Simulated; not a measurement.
# Soft modes of CsPbF₃

CsPbF₃ (space group Pm3̄m, No. 221); a = 4.814 Å. The phonons were computed with PBEsol from force constants that density-functional perturbation theory gave on 2 × 2 × 2 wavevectors (a plane-wave cutoff of 420 eV and 6 × 6 × 6 k-points), at the computed lattice constants.

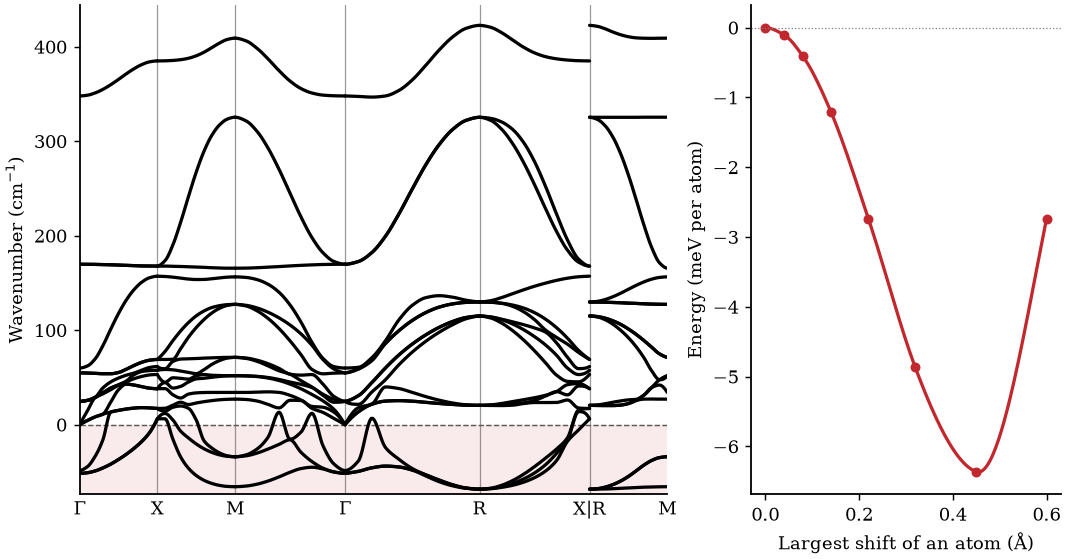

Imaginary frequencies are drawn below zero, as usual. Three branches dip below zero; the softest mode has 68.3i cm⁻¹, at R. In the harmonic approximation the energy therefore falls when the atoms are displaced along that mode, so this structure of CsPbF₃ isn't a minimum of the energy with PBEsol. In it F has 100 % of the kinetic energy. The right-hand panel shows the energy as the atoms are moved along this pattern in the fixed cell: it falls to −6.4 meV per atom at a shift of about 0.45 Å and then rises again, one side of a double well. Interpolated over the whole Brillouin zone, roughly 19 % of the modes are imaginary. Whether the structure survives at higher temperature isn't settled by this: that takes anharmonic calculations.

Cost of the run (DFPT phonons, PBEsol, CsPbF3, 5 atoms, k-mesh 6×6×6, cutoff 420 eV, q-mesh 2×2×2): 2 min of wall time on 4 threads of Arm Neoverse V2, shared host.
